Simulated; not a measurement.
# Cl₂GeH₄OSi: single points with varied inputs

How do the results and run time of Cl₂GeH₄OSi respond when the settings are drawn wide?

Computed with an electronic-structure code, Gaussian basis. Level: the settings change from run to run.

### Step 1. The relaxed structure

The geometry comes from an earlier relaxation with PBE0-D4 in a triple-zeta def2 set; it is a stationary point, not always the lowest conformer.

SMILES `O[SiH](Cl)[GeH2][Cl]`, 9 atoms, charge 0, spin multiplicity 1.

Atoms are counted from 1 here; the program's logs count them from 0.

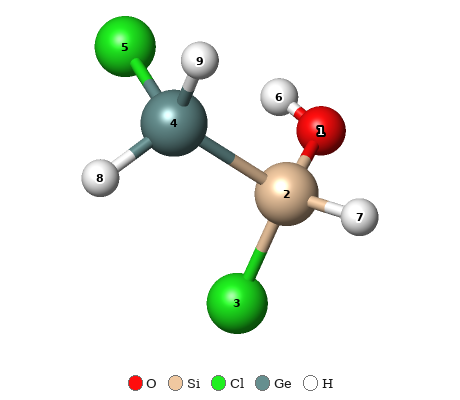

The geometry (oxygen red, silicon light orange, chlorine green, germanium teal, hydrogen white); atoms are numbered from 1 in the order of the file.

### Step 2. B3LYP5/pcseg-2

Options: relativity set to none.

in.yaml reads:

```yaml
crystal:
  periodic: [false, false, false]
  atoms:
    - {symbol: O, position_ang: [1.220725, 1.568991, -0.053095]}
    - {symbol: Si, position_ang: [1.127860, -0.040799, 0.190810]}
    - {symbol: Cl, position_ang: [1.958174, -1.113648, -1.352846]}
    - {symbol: Ge, position_ang: [-1.191497, -0.612002, 0.255027]}
    - {symbol: Cl, position_ang: [-2.000306, 0.911027, -1.083645]}
    - {symbol: H, position_ang: [0.555899, 1.951027, -0.635173]}
    - {symbol: H, position_ang: [1.900784, -0.344007, 1.412131]}
    - {symbol: H, position_ang: [-1.581741, -1.965756, -0.351732]}
    - {symbol: H, position_ang: [-1.901499, -0.401133, 1.601625]}
basis:
  gaussian: {orbitals: pcseg-2}
hamiltonian: {xc: {name: B3LYP5}, pseudopotentials: {relativity: none}}
```

Launch:

```sh
dft run in.yaml --threads 4 --pin off --events-out ev --progress --plain --max-ram 10444MiB
```

The program printed:

```text
Functional definition: B3LYP5
  name "B3LYP5"
  cite "Stephens, Devlin, Chabalowski & Frisch, J. Phys. Chem. 98, 11623 (1994) doi:10.1021/j100096a001"
  cite "Becke, Phys. Rev. A 38, 3098 (1988) doi:10.1103/PhysRevA.38.3098"
  cite "Lee, Yang & Parr, Phys. Rev. B 37, 785 (1988) doi:10.1103/PhysRevB.37.785"
  cite "Vosko, Wilk & Nusair, Can. J. Phys. 58, 1200 (1980) doi:10.1139/p80-159"
  parameter a0 = 0.2
  parameter ax = 0.72
  parameter ac = 0.81
  exchange = (1 - a0 - ax)*slater_x + ax*b88_x + a0*exact_x
  correlation = (1 - ac)*vwn5_c + ac*lyp_c
1571 factors; their error is unknown
mean field evaluation 1: about -91548.3536 eV, gradient 5.9e1 eV
mean field evaluation 2: about -91530.9466 eV, gradient 1.1e2 eV
mean field evaluation 4: about -91553.9186 eV, gradient 3.9e0 eV
mean field evaluation 8: about -91554.2582 eV, gradient 2.9e-1 eV
mean field evaluation 16: about -91554.2583 eV, gradient 3.4e-5 eV
mean field -91554.25826773 eV, -3364.5569336340 hartree, gradient 3.4e-5 eV, S^2 0.000000; 0 other end points of the search recorded, 0 dependent functions left out
reference -91554.25858107 eV, -3364.5569451490 hartree; 46, 46 occupied and 185, 185 virtual orbitals, 1571 factors
Total energy: -91554.25858107 eV, -3364.5569451490 hartree
```

Wall time 2.3 s (4 threads of Intel Xeon Platinum 8488C, shared host); peak memory 0.67 GiB.

### Step 3. B97/x2c-TZVPPall

Options: charge +1, multiplicity 2.

Edit in.yaml of step 2 so:

```diff
@@ -13,3 +13,6 @@
 basis:
-  gaussian: {orbitals: pcseg-2}
-hamiltonian: {xc: {name: B3LYP5}, pseudopotentials: {relativity: none}}
+  gaussian: {orbitals: x2c-TZVPPall}
+total_charge: 1
+magnetization: {spin_polarized: true, initial_magnetization: 1}
+hamiltonian: {xc: {name: B97}}
+output: {forces: true}
```

Launched as before.

The program printed, cut to the lines that bear on the results:

```text
Functional definition: B97
  name "B97"
  cite "Becke, J. Chem. Phys. 107, 8554 (1997) doi:10.1063/1.475007"
[...]
      + integral(e_c_pw_opposite_spin*poly(b97_u_opposite, cos0, cos1, cos2))
1700 factors; their error is unknown
[...]
mean field -92230.08363129 eV, -3389.3930576539 hartree, gradient 4.4e-5 eV, S^2 0.753501; 5 other end points of the search recorded, 0 dependent functions left out
[...]
reference -92230.08365755 eV, -3389.3930586188 hartree; 46, 45 occupied and 215, 216 virtual orbitals, 1700 factors
Total energy: -92230.08365755 eV, -3389.3930586188 hartree
Relativity: scalar
Atom 0 at     1.220725     1.568991    -0.053095 Å, force    -0.692303    -0.742376     0.214246 eV/Å
Atom 1 at     1.127860    -0.040799     0.190810 Å, force     2.882294     1.090232    -0.687259 eV/Å
Atom 2 at     1.958174    -1.113648    -1.352846 Å, force    -0.585289     0.048165     0.388547 eV/Å
Atom 3 at    -1.191497    -0.612002     0.255027 Å, force    -2.687941    -0.469782    -0.315844 eV/Å
Atom 4 at    -2.000306     0.911027    -1.083645 Å, force     0.348550    -0.361896     0.293232 eV/Å
Atom 5 at     0.555899     1.951027    -0.635173 Å, force     0.209774     0.409168    -0.139779 eV/Å
Atom 6 at     1.900784    -0.344007     1.412131 Å, force    -0.378149    -0.255972     0.211518 eV/Å
Atom 7 at    -1.581741    -1.965756    -0.351732 Å, force     0.427512     0.042576    -0.108806 eV/Å
Atom 8 at    -1.901499    -0.401133     1.601625 Å, force     0.475551     0.239884     0.144145 eV/Å
Dipole moment:    -0.031022    -0.220376     0.348222 e Å
```

Run time: 18 s. Hardware: 4 threads of Intel Xeon Platinum 8488C, shared host; peak memory 1.5 GiB.

Largest force 3.157 eV/Å, ⟨S²⟩ 0.754.

### Step 4. PBE0/cc-pVDZ

This run has a grid of angular degree 23, D3(BJ) dispersion, high accuracy.

Edit in.yaml of step 3 so:

```diff
@@ -13,6 +13,5 @@
 basis:
-  gaussian: {orbitals: x2c-TZVPPall}
-total_charge: 1
-magnetization: {spin_polarized: true, initial_magnetization: 1}
-hamiltonian: {xc: {name: B97}}
+  gaussian: {orbitals: cc-pVDZ, final_grid: {core_spheres: 8, valence_spheres: 7, degree: 23}}
+hamiltonian: {xc: {name: PBE0}, dispersion: d3bj}
+accuracy: high
 output: {forces: true}
```

Same command.

The program printed, cut to the lines that bear on the results:

```text
Functional definition: PBE0
  name "PBE0"
  cite "Adamo & Barone, J. Chem. Phys. 110, 6158 (1999) doi:10.1063/1.478522"
  cite "Perdew, Burke & Ernzerhof, Phys. Rev. Lett. 77, 3865 (1996) doi:10.1103/PhysRevLett.77.3865"
  parent pbe
[...]
2649 factors; integrals over basis functions are off by at most 4.4e-9 eV
[...]
mean field -91535.62504597 eV, -3363.8721753641 hartree, gradient 2.9e-8 eV, S^2 0.000000; 0 other end points of the search recorded, 0 dependent functions left out
[...]
reference -91535.62504953 eV, -3363.8721754950 hartree; 46, 46 occupied and 69, 69 virtual orbitals, 2649 factors
Total energy: -91535.88079839 eV, -3363.8815740923 hartree
Atom 0 at     1.220725     1.568991    -0.053095 Å, force     0.272905     1.169042    -0.015026 eV/Å
Atom 1 at     1.127860    -0.040799     0.190810 Å, force    -0.433653    -0.892560     0.455099 eV/Å
Atom 2 at     1.958174    -1.113648    -1.352846 Å, force     0.245686    -0.313765    -0.456135 eV/Å
Atom 3 at    -1.191497    -0.612002     0.255027 Å, force     0.114682    -0.160384     0.124035 eV/Å
Atom 4 at    -2.000306     0.911027    -1.083645 Å, force    -0.087987     0.190117    -0.149751 eV/Å
Atom 5 at     0.555899     1.951027    -0.635173 Å, force    -0.189912     0.069215    -0.160773 eV/Å
Atom 6 at     1.900784    -0.344007     1.412131 Å, force     0.120186    -0.027671     0.178112 eV/Å
Atom 7 at    -1.581741    -1.965756    -0.351732 Å, force    -0.014884    -0.053651    -0.027959 eV/Å
Atom 8 at    -1.901499    -0.401133     1.601625 Å, force    -0.027025     0.019658     0.052399 eV/Å
Dipole moment:    -0.081173    -0.160270     0.318437 e Å
```

It took 3.3 s on 4 threads of Intel Xeon Platinum 8488C, shared host; peak memory 0.6 GiB.

Largest force 1.201 eV/Å, dipole 1.76 D.

### Step 5. wB97M-V/def2-mTZVP

Set apart from the defaults: high accuracy.

Edit in.yaml of step 4 so:

```diff
@@ -13,5 +13,4 @@
 basis:
-  gaussian: {orbitals: cc-pVDZ, final_grid: {core_spheres: 8, valence_spheres: 7, degree: 23}}
-hamiltonian: {xc: {name: PBE0}, dispersion: d3bj}
+  gaussian: {orbitals: def2-mTZVP}
+hamiltonian: {xc: {name: wB97M-V}}
 accuracy: high
-output: {forces: true}
```

Launched as before.

The program printed, cut to the lines that bear on the results:

```text
Functional definition: wB97M-V
  name "wB97M-V"
  cite "Mardirossian & Head-Gordon, J. Chem. Phys. 144, 214110 (2016) doi:10.1063/1.4952647"
  cite "Becke, J. Chem. Phys. 107, 8554 (1997) doi:10.1063/1.475007"
  cite "Vydrov & Van Voorhis, J. Chem. Phys. 133, 244103 (2010) doi:10.1063/1.3521275"
  # Of w^i u^j: cxij and so on, Table III.
[...]
  gx(w, u) = 1 - cx + cx01*u + cx10*w
  gss(w, u) = css00 + css04*u^4 + css10*w + css20*w^2 + css43*w^4*u^3
  gos(w, u) = cos00 + cos10*w + (cos20 + cos21*u)*w^2 + (cos60 + cos61*u)*w^6
[...]
      + integral(e_c_pw_mod_opposite_spin*gos(b97_w_opposite, b97_u_opposite)) + vv10(b, c)
2636 factors; integrals over basis functions are off by at most 1.7e-8 eV
487 factors; integrals over basis functions are off by at most 2.6e-9 eV
[...]
mean field -91552.94579963 eV, -3364.5087013208 hartree, gradient 2.1e-8 eV, S^2 0.000000; 0 other end points of the search recorded, 0 dependent functions left out
reference -91552.94580473 eV, -3364.5087015082 hartree; 46, 46 occupied and 92, 92 virtual orbitals, 2636 factors
Total energy: -91552.94580473 eV, -3364.5087015082 hartree
```

Wall time 18 s (4 threads of Intel Xeon Platinum 8488C, shared host); peak memory 1.2 GiB.

### Step 6. PBE/aug-pcseg-2

Options: a point charge of -1.00 e beside it.

Edit in.yaml of step 5 so:

```diff
@@ -13,4 +13,4 @@
 basis:
-  gaussian: {orbitals: def2-mTZVP}
-hamiltonian: {xc: {name: wB97M-V}}
-accuracy: high
+  gaussian: {orbitals: aug-pcseg-2, point_charges: [{charge: -1.00, position_ang: [6.081, -0.994, 0.373]}]}
+hamiltonian: {xc: {name: PBE}}
+output: {forces: true}
```

The command is unchanged.

The program printed, cut to the lines that bear on the results:

```text
Functional definition: PBE
  name "PBE"
  cite "Perdew, Burke & Ernzerhof, Phys. Rev. Lett. 77, 3865 (1996) doi:10.1103/PhysRevLett.77.3865"
  parent pbe
[...]
1848 factors; their error is unknown
[...]
mean field -91536.41295587 eV, -3363.9011305192 hartree, gradient 4.6e-5 eV, S^2 0.000000; 0 other end points of the search recorded, 0 dependent functions left out
[...]
reference -91536.41303442 eV, -3363.9011334058 hartree; 46, 46 occupied and 301, 301 virtual orbitals, 1848 factors
Total energy: -91536.41303442 eV, -3363.9011334058 hartree
Atom 0 at     1.220725     1.568991    -0.053095 Å, force     0.134932     0.549873     0.188732 eV/Å
Atom 1 at     1.127860    -0.040799     0.190810 Å, force     0.555255    -0.573751     0.015806 eV/Å
Atom 2 at     1.958174    -1.113648    -1.352846 Å, force    -0.065830    -0.085426    -0.106691 eV/Å
Atom 3 at    -1.191497    -0.612002     0.255027 Å, force     0.390478    -0.197921     0.200413 eV/Å
Atom 4 at    -2.000306     0.911027    -1.083645 Å, force    -0.323168     0.338904    -0.310364 eV/Å
Atom 5 at     0.555899     1.951027    -0.635173 Å, force    -0.251337     0.152313    -0.261421 eV/Å
Atom 6 at     1.900784    -0.344007     1.412131 Å, force    -0.022995    -0.029510     0.157254 eV/Å
Atom 7 at    -1.581741    -1.965756    -0.351732 Å, force    -0.145237    -0.165952    -0.070043 eV/Å
Atom 8 at    -1.901499    -0.401133     1.601625 Å, force    -0.201126     0.011568     0.169295 eV/Å
Dipole moment:     0.340074    -0.222061     0.303087 e Å
```

Run time: 3.6 s. Hardware: 4 threads of Intel Xeon Platinum 8488C, shared host; peak memory 0.77 GiB.

Largest force 0.799 eV/Å, dipole 2.43 D.

### Step 7. SVWN5/cc-pVTZ-DK

Set apart from the defaults: multiplicity 3.

Edit in.yaml of step 6 so:

```diff
@@ -13,4 +13,4 @@
 basis:
-  gaussian: {orbitals: aug-pcseg-2, point_charges: [{charge: -1.00, position_ang: [6.081, -0.994, 0.373]}]}
-hamiltonian: {xc: {name: PBE}}
-output: {forces: true}
+  gaussian: {orbitals: cc-pVTZ-DK}
+magnetization: {spin_polarized: true, initial_magnetization: 2}
+hamiltonian: {xc: {name: SVWN5}}
```

Launched as before.

The program printed:

```text
Functional definition: SVWN5
  name "SVWN5"
  cite "Dirac, Proc. Camb. Phil. Soc. 26, 376 (1930) doi:10.1017/S0305004100016108"
  cite "Slater, Phys. Rev. 81, 385 (1951) doi:10.1103/PhysRev.81.385"
  cite "Vosko, Wilk & Nusair, Can. J. Phys. 58, 1200 (1980) doi:10.1139/p80-159"
  exchange = slater_x
  correlation = vwn5_c
1605 factors; their error is unknown
mean field evaluation 1: about -92018.9743 eV, gradient 4.6e1 eV
mean field evaluation 2: about -91950.9254 eV, gradient 1.2e2 eV
mean field evaluation 4: about -92024.3912 eV, gradient 1.6e1 eV
mean field evaluation 8: about -92026.2396 eV, gradient 8.4e-1 eV
mean field evaluation 16: about -92026.1915 eV, gradient 1.5e-3 eV
mean field evaluation 32: about -92021.7922 eV, gradient 1.4e1 eV
mean field evaluation 64: about -92024.8576 eV, gradient 1.8e0 eV
mean field -92026.19147546 eV, -3381.9001591303 hartree, gradient 3.2e-5 eV, S^2 2.001165; 6 other end points of the search recorded, 0 dependent functions left out
reference -92026.19151714 eV, -3381.9001606620 hartree; 47, 45 occupied and 184, 186 virtual orbitals, 1605 factors
Total energy: -92026.19151714 eV, -3381.9001606620 hartree
Relativity: scalar
```

Run time: 4.6 s. Hardware: 4 threads of Intel Xeon Platinum 8488C, shared host; peak memory 0.59 GiB.

⟨S²⟩ 2.001.

[end of part 1 of 2]
